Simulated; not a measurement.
# BaFeO₃: magnetic order against temperature

BaFeO₃, cubic, space group Pm3̄m (No. 221), with a = 4.020 Å. Classical Heisenberg spins (512 of them), simulated by Monte Carlo with exchange couplings computed with PBEsol with a Hubbard term (U − J = 4.5 eV on Fe, a chosen value on which the result depends).

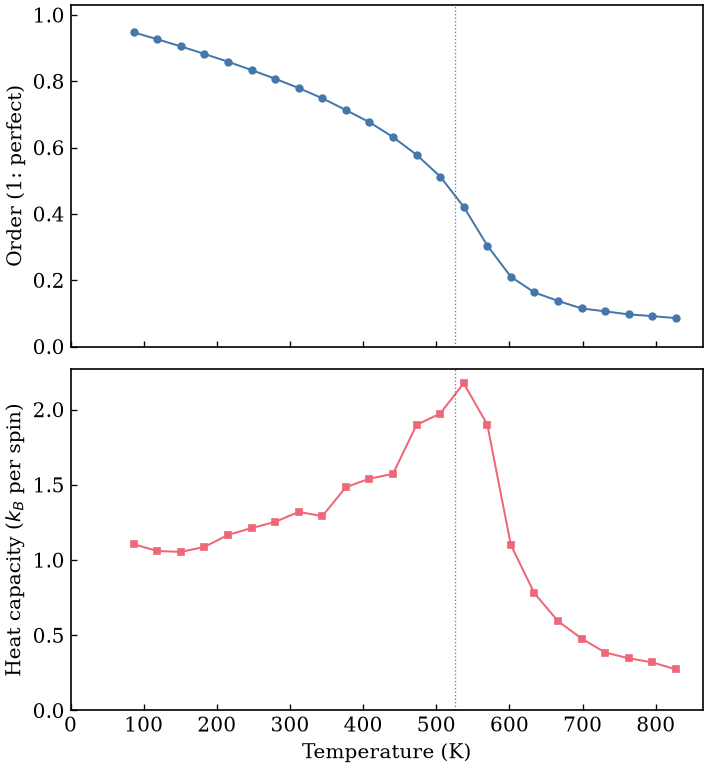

The heat capacity peaks near 526 K, where the ferromagnetic order breaks down; the grid of temperatures makes this uncertain by some 32 K. Mean-field theory with the same couplings puts the transition at 761 K, about 40 % higher, because it leaves out the fluctuations of neighbouring spins. Couplings and temperature belong to the order that was computed; the real material may order differently. Above the peak a little order remains because the simulated piece of crystal is finite, and the scatter of the points is statistical. Towards low temperature the heat capacity tends to one k_B per spin, not to zero: the spins are classical vectors.

The run (SCF, exchange couplings and bands, from a saved state, PBEsol+U, spin-polarised, BaFeO3, 5 atoms, k-mesh 8×8×8, cutoff 420 eV) took 56 s on 4 threads of Arm Neoverse V2, shared host. The earlier runs whose files it reads are not counted.
